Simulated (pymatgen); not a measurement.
# Reading strain from powder lines: Ti₄FeSe₈

Ti₄FeSe₈ in the monoclinic space group C2/m; a = 12.024 Å, b = 7.118 Å, c = 8.580 Å and β = 134.2° (computed by DFT). Kinematic patterns for Fe Kα radiation (1.9373 Å), computed for this cell and for copies with all axes scaled by +0.5 % and +1.0 %.

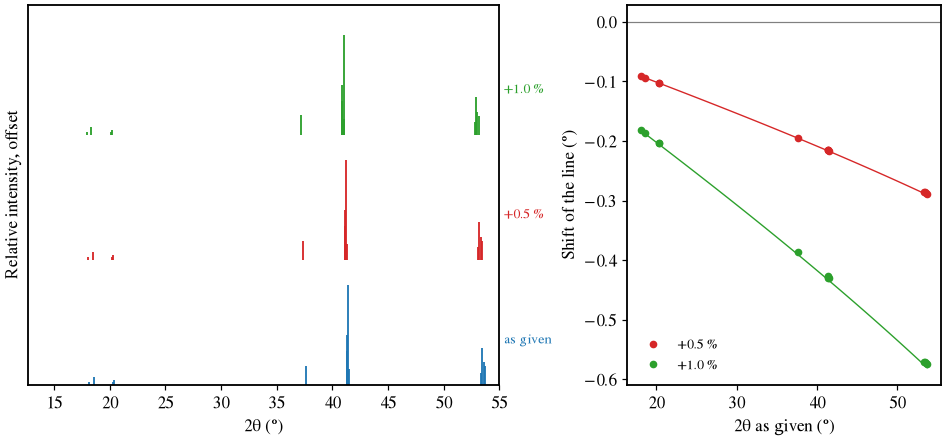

When every axis grows by 1.0 %, (001) at 18.11° moves by −0.18° and (404̄) at 53.71° by −0.57°. Differentiating Bragg's law gives Δ(2θ) = −2 tan θ · Δd/d (the curves on the right), so the same strain shifts lines at high angles most. That's why lattice constants are best taken from them. The run says nothing on whether this crystal structure is the stable one.

Measured cost of the runs behind these results (pymatgen, X-ray powder pattern, Ti4FeSe8): 3 runs, 2.2 s each, on 1 thread of Arm Neoverse N1, shared host.
